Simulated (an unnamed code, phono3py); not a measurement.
# CsBr (Pm-3m): lattice thermal conductivity, part 2 of 4

Wanted: κ(T), lifetimes and mean free paths for CsBr.

unnamed code; DFT LDA, scalar-relativistic, plane waves, PAW.

So far. Step 2 (A first coarse run): The start is under -1.7 GPa at this level and looks like an insulator or semiconductor on this mesh. Step 5 (Tight relaxation): The residual pressure is 0.0096 GPa, small enough for phonons. The relaxed cell has a = 4.139 Å (conventional setting).

The database entry behind the starting cell differs from later determinations by our own check (0.1 to 0.3 % short, probably kX units), so it need not match the best structure at ambient conditions.

### 6. A first look at the harmonic spectrum

Third-order constants cost many supercell runs, so a linear-response run first checks that the crystal is harmonically stable.

Contents of input.yaml:

```yaml
crystal:
  lattice:
    - [4.1390197699, 0.0, 0.0]
    - [0.0, 4.1390197699, 0.0]
    - [0.0, 0.0, 4.1390197699]
  atoms:
    - { symbol: Cs, position: [0.0, 0.0, 0.0] }
    - { symbol: Br, position: [0.5, 0.5, 0.5] }
kpoints:
  mp_grid: { grid: [6, 6, 6] }
hamiltonian:
  xc: lda
scf:
  occupations: { method: fixed }
output:
  eigenvalues: true
phonons:
  method: dfpt
  dielectric: true
  rigid_motions: translations
  qmesh: [3, 3, 3]
  temperatures: { t_max: 1000, t_step: 50 }
  qpath:
    path:
      - [[0.0, 0.0, 0.0], [0.0, 0.5, 0.0], [0.5, 0.5, 0.0], [0.0, 0.0, 0.0], [0.5, 0.5, 0.5], [0.0, 0.5, 0.0]]
      - [[0.5, 0.5, 0.5], [0.5, 0.5, 0.0]]
    npoints: 10
```

The run is started by

```bash
dft run input.yaml --threads 8 --pin off --max-ram 16384MiB --backend cpu --events-out ev --progress --plain --runs-dir out
```

Numbers of over 12 decimals in the logs are rounded to 6 here.

Log:

```text
[...]
Crystal: 2 atoms, lattice volume = 70.908 Å³
Basis set: ecut = 420 eV, 1357 PW (Γ), exchange–correlation on 60×60×60 points (8 copies of the dense FFT grid, shifted against one another)
Bands: 12, of which v1, the nominal top of the filled ones, is band 8 counted from 1 (7 counted from 0)
Symmetry: 48 space group operations
k-points: 40 of 216 (irreducible under 8 space group operations, time reversal used)
[...]
SCF iter   1: F=—  HF=-8202.385115 eV  |F-HF|=—  |Δ(HF+E_count)|=         —  Δρ=3.88e-3  dr2=7.50e-3  ethr=1.77e-3  ⟨swp⟩=5.4  Hψ=2700  notcnv=0  defer=69
[...]
SCF iter   7: F=-8202.383395 eV  HF=-8202.383395 eV  |F-HF|=1.82e-11  |Δ(HF+E_count)|=  4.11e-10  Δρ=2.79e-7  dr2=3.75e-11  ethr=1.00e-12  ⟨swp⟩=9.9  Hψ=3605  notcnv=0
SCF 1 converged in 7 iterations: F = -8202.383395 eV  dr2 = 3.75e-11
[...]
DFPT response loops at Γ: preconditioner auto → none (the input reference at scf.mixing.eps_inf says where Resta's filter doesn't serve); β = 0.50; Broyden in place of MSR1
── the response to a field inside a basis, on 6×6×6 k-points: an SCF that follows is theirs, and a resumed run solves both again ──
Bands: 9, of which v1, the nominal top of the filled ones, is band 8 counted from 1 (7 counted from 0)
k-points: 10 of 216
[...]
Eigensolver: Dense (10 Hₖ)
SCF iter   1: F=—  HF=-8202.382875 eV  |F-HF|=—  |Δ(HF+E_count)|=         —  Δρ=4.18e-5  dr2=2.63e-7  ethr=1.00e-1
[...]
SCF iter   2: F=-8202.382875 eV  HF=-8202.382875 eV  |F-HF|=1.08e-7  |Δ(HF+E_count)|=   3.11e-7  Δρ=2.13e-5  dr2=5.99e-8  ethr=1.64e-9
SCF 1 converged in 2 iterations: F = -8202.382875 eV  dr2 = 5.99e-8
[...]
NSCF: frozen V_eff on 20 k-points
[...]
SCF converged after 7 iterations
Free energy (F): -8202.383395 eV
[...]
Internal energy: -8202.383395 eV  (E = F + TS)
E sigma→0 (E₀):  -8202.383395 eV
Fermi energy:    3.776673 eV
[...]
--- Band table (eV; the first three rows and the last of 40) ---
  k-point 0: bands = [... 4 lower, -2.3957, 3.7767, 3.7767, 3.7767, 8.3042, 8.3042, 8.3298, 13.1566]
  k-point 1: bands = [... 4 lower, -2.3551, 3.2495, 3.6975, 3.6975, 8.4997, 9.0165, 9.1036, 12.9521]
  k-point 2: bands = [... 4 lower, -2.2707, 2.4491, 3.5326, 3.5326, 9.0302, 10.5353, 10.7344, 12.4696]
  k-point 39: bands = [... 4 lower, -2.9384, 2.2412, 2.2412, 2.2412, 12.4745, 12.4745, 12.4745, 13.1984]
--- Phonons (Γ-DFPT): 2 representative perturbations + reference, on 40 of 216 k-points (Σ response iterations 5) ---
  k mesh reduced under 8 symmetry operations, with k and −k counted as one. Each operation leaves every solved perturbation unchanged. A smaller set is not considered because the run solves the response to a homogeneous field
  ASR residual: 2.906e-4 → 0.000e0 eV/Å²; symmetrization residual: 9.853e-8 eV/Å²
  ASR residual per site (eV/Å²): 1.05e-4 2.91e-4
  Γ frequencies (cm⁻¹): 0.00 0.00 0.00 81.72 81.72 81.72
  ε∞ (high-frequency dielectric tensor):
        3.381515    -0.000000     0.000000
       -0.000000     3.381515     0.000000
        0.000000     0.000000     3.381515
  ε⁰ (static dielectric tensor: ions relaxed, cell fixed):
        7.067428    -0.000000     0.000000
       -0.000000     7.067428    -0.000000
        0.000000    -0.000000     7.067428
  ε⁰ − ε∞ (ionic part):
        3.685913    -0.000000     0.000000
       -0.000000     3.685913    -0.000000
        0.000000    -0.000000     3.685913
  softest optical mode at Γ: 81.72 cm⁻¹; the repairs (sum rule, projections) moved no ω² at Γ by more than (1.00 cm⁻¹)²
  Born effective charges Z* (e; rows j = field, columns β = displacement):
    site 0:
         1.33041   -0.00000    0.00000
        -0.00000    1.33041    0.00000
         0.00000    0.00000    1.33041
    site 1:
        -1.33041    0.00000    0.00000
         0.00000   -1.33041    0.00000
         0.00000    0.00000   -1.33041
  Z* charge neutrality: 2.021e-3 e pre-enforcement
  solved inside a basis spanned on kpoints, on 6×6×6 k-points, its susceptibility summed on 10×10×10: ε∞ is read to err by 8.2e-3, Z* by 1.1e-2 e (field_mesh: kpoints solves on kpoints); Z* is corrected for what the basis lacks
  optical modes at Γ without the LO–TO term, one row a degenerate level:
      ω (cm⁻¹)  modes    IR ((D/Å)²/amu)
         81.72      3             2.4549
  optical modes at Γ + LO–TO along q̂ = [1.0000, 0.0000, 0.0000]:
      ω (cm⁻¹)  modes    IR ((D/Å)²/amu)
         81.72      2             1.6366
        118.14      1             0.8183
  optical modes at Γ + LO–TO along q̂ = [0.0000, 1.0000, 0.0000]:
      ω (cm⁻¹)  modes    IR ((D/Å)²/amu)
         81.72      2             1.6366
        118.14      1             0.8183
  optical modes at Γ + LO–TO along q̂ = [0.0000, 0.0000, 1.0000]:
      ω (cm⁻¹)  modes    IR ((D/Å)²/amu)
         81.72      2             1.6366
        118.14      1             0.8183
--- Phonons (arbitrary-q DFPT): 4 irreducible q on the 3×3×3 mesh ---
  q = [0.0000, 0.0000, 0.0000] (star 1, of the zone-centre solve; hermiticity 1.61e-7, symmetrization 1.96e-14): -0.00 0.00 0.00 81.72 81.72 81.72
  q = [0.0000, 0.0000, 0.3333] (star 6, 4 solved perturbations in 312 linear systems a pass and spin channel, the states on 96 of 216 k-point pairs; hermiticity 2.69e-6, symmetrization 2.12e-10): 38.28 38.28 64.97 74.06 74.06 107.89
[...]
q = [0.3333, 0.3333, 0.3333] (star 8, 2 solved perturbations on 126 of 216 k-point pairs; hermiticity 2.57e-6, symmetrization 2.87e-13): 55.08 55.08 58.82 85.55 85.55 85.95
  sum rule: each row above includes the acoustic sum rule's correction from the zone centre's row sums; it moved no ω² by more than (0.99 cm⁻¹)²
  mesh force constants: q→R imaginary residual 1.77e-16; ASR residual 2.906e-4 → 0.000e0 eV/Å²; symmetrization residual 2.220e-15 eV/Å²
  interpolated dispersion: 63 rows × 6 modes
  density of states and harmonic sums: on the 15×15×15 q-mesh, interpolated from the force constants of a 3×3×3 supercell (with the dipole–dipole term)
  largest difference from the sums on the solved wave vectors: F 3.35e-2 eV, S 4.30e-5 and C_V 9.49e-6 eV/K
  zero-point energy: 0.025129 eV/cell   skipped modes (ω ≤ 0): 3   left out of the sums: 1.48e-4 of the cell's modes: C_V's classical limit lies that fraction below 3 k_B per atom; for a crystal, a wire or a layer, F and S can be off by more, and a phonons.interpolated_qmesh denser along its periods is the remedy for the sampling
```

It took 31 s on 8 threads of Intel Xeon at 2.70GHz, shared host; peak memory 0.69 GiB; 2.4 min of CPU time.

Numbers from this step:

```
Γ frequencies                            : 0, 0, 0, 81.72, 81.72, 81.72 cm⁻¹ (negative: imaginary)
lowest frequency on the path             : 0 cm⁻¹
zero-point energy                        : 0.02513 eV/cell
point group                              : m-3m
highest frequency                        : 118.1 cm⁻¹
Debye temperature from the second moment : 131 K
```

LO-TO term included. The phonon branches at the labelled points (cm⁻¹):

| point | branch 1 | branch 2 | branch 3 | branch 4 | branch 5 | branch 6 |
| --- | --- | --- | --- | --- | --- | --- |
| Γ | 0 | 0 | 0 | 82 | 82 | 118 |
| X | 47 | 47 | 70 | 70 | 81 | 99 |
| M | 43 | 49 | 49 | 64 | 93 | 93 |
| Γ | 0 | 0 | 0 | 82 | 82 | 118 |
| R | 63 | 63 | 63 | 88 | 88 | 88 |
| X | 47 | 47 | 70 | 70 | 81 | 99 |
| jump to R | 63 | 63 | 63 | 88 | 88 | 88 |
| M | 43 | 49 | 49 | 64 | 93 | 93 |

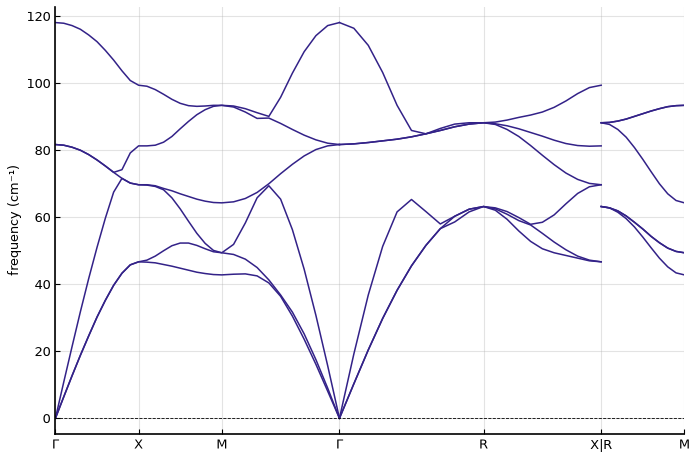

Phonon branches along the path.

The phonon density of states has structure finer than the step of the table below, so its rows give means over 10 cm⁻¹, whole bins alone (the curve runs from 0.5 to 118 cm⁻¹). Peaks (cm⁻¹: height): 44.5: 0.131, 58.5: 0.111, 67.5: 0.107, 92.5: 0.166.

Tetrahedra on 15 15 15, mean over bins of 1 cm⁻¹. Table of phonon density of states by wavenumber; means over each step:

| wavenumber (cm⁻¹) | phonon density of states (1/cm⁻¹/cell) |
| --- | --- |
| 10 | 0.00144 |
| 20 | 0.00682 |
| 30 | 0.0192 |
| 40 | 0.0641 |
| 50 | 0.103 |
| 60 | 0.0752 |
| 70 | 0.0833 |
| 80 | 0.0935 |
| 90 | 0.116 |
| 100 | 0.0264 |
| 110 | 0.00954 |

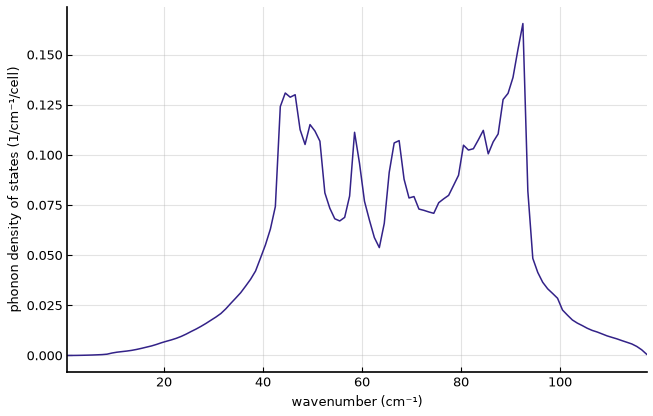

Phonon density of states against wavenumber.

Lowest modes at the softest wavevector of the mesh; phase exp(i q.(R + tau)). Modes at q = (0.000, 0.333, 0.000), with each element's share of the kinetic energy:

| mode | frequency (cm⁻¹) | Cs % | Br % |
| --- | --- | --- | --- |
| 1 | 38.3 | 80 | 20 |
| 2 | 38.3 | 80 | 20 |
| 3 | 65.0 | 72 | 28 |
| 4 | 74.1 | 20 | 80 |
| 5 | 74.1 | 20 | 80 |
| 6 | 107.9 | 28 | 72 |

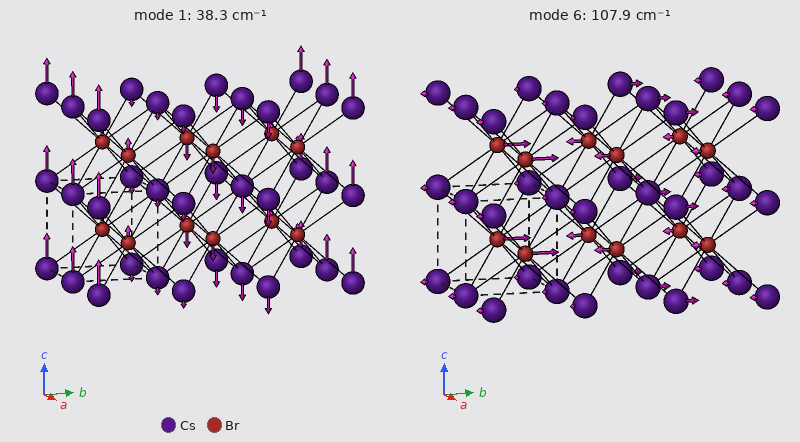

Displacement patterns of modes 1 and 6 at q = (0.000, 0.333, 0.000); arrows are exaggerated. 2×3×2 cells are drawn. Some periodic images of atoms are drawn too.

Born charge (rows field, columns displacement) (e), principal values of the symmetric part by kind of site:

| atom | atoms with these values | low | middle | high | mean |
| --- | --- | --- | --- | --- | --- |
| Cs1 | 1 | 1.33 | 1.33 | 1.33 | 1.33 |
| Br2 | 1 | -1.33 | -1.33 | -1.33 | -1.33 |

In full for Cs1:

```
1.33 0.00 0.00
0.00 1.33 0.00
0.00 0.00 1.33
```

ε∞:

```
3.38 0.00 0.00
0.00 3.38 0.00
0.00 0.00 3.38
```

Transverse modes. Infrared lines, with heights relative to the strongest:

| position (cm⁻¹) | label | IR intensity ((D/A)^2/amu), degenerate modes summed, relative |
| --- | --- | --- |
| 82 | T1u | 100 |

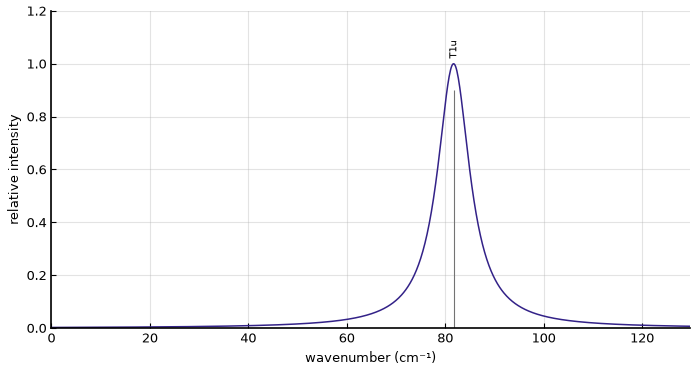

The infrared spectrum, broadened with Lorentzians of width 8 cm⁻¹; bars mark the lines.

Harmonic. Thermo, by row:

| T (K) | F_vib (meV/atom) | S (J/mol-atom/K) | C_V (J/mol-atom/K) |
| --- | --- | --- | --- |
| 0 | 12.56 | 0 | 0 |
| 50 | 10.03 | 13.49 | 18.21 |
| 100 | -1.02 | 28.02 | 22.93 |
| 150 | -18.17 | 37.57 | 24.01 |
| 200 | -39.52 | 44.54 | 24.41 |
| 250 | -64.07 | 50.01 | 24.6 |
| 300 | -91.19 | 54.51 | 24.7 |
| 350 | -120.5 | 58.32 | 24.77 |
| 400 | -151.5 | 61.63 | 24.81 |
| 450 | -184.2 | 64.55 | 24.83 |
| 500 | -218.4 | 67.17 | 24.85 |
| 550 | -253.8 | 69.54 | 24.87 |
| 600 | -290.4 | 71.7 | 24.88 |
| 650 | -328.1 | 73.69 | 24.89 |
| 700 | -366.8 | 75.54 | 24.9 |
| 750 | -406.4 | 77.26 | 24.9 |
| 800 | -446.8 | 78.86 | 24.91 |
| 850 | -488.1 | 80.38 | 24.91 |
| 900 | -530.1 | 81.8 | 24.91 |
| 950 | -572.9 | 83.15 | 24.92 |
| 1000 | -616.3 | 84.42 | 24.92 |

No mode is imaginary beyond numerical noise at the solved wavevectors.

(Part 2 of 4 ends here.)

[Logs are printed without paths, hosts, clocks, repeated set-up lines and the standing remarks that a program may print on its own settings, such as how far it seeks lower states.]

[Hosts, paths, dates, database ids (printed as entryN), source tags and the programs' standing remarks are cut or masked in the printed files.]

[A step with changed settings may run another functional than the one named; its input shows which.]
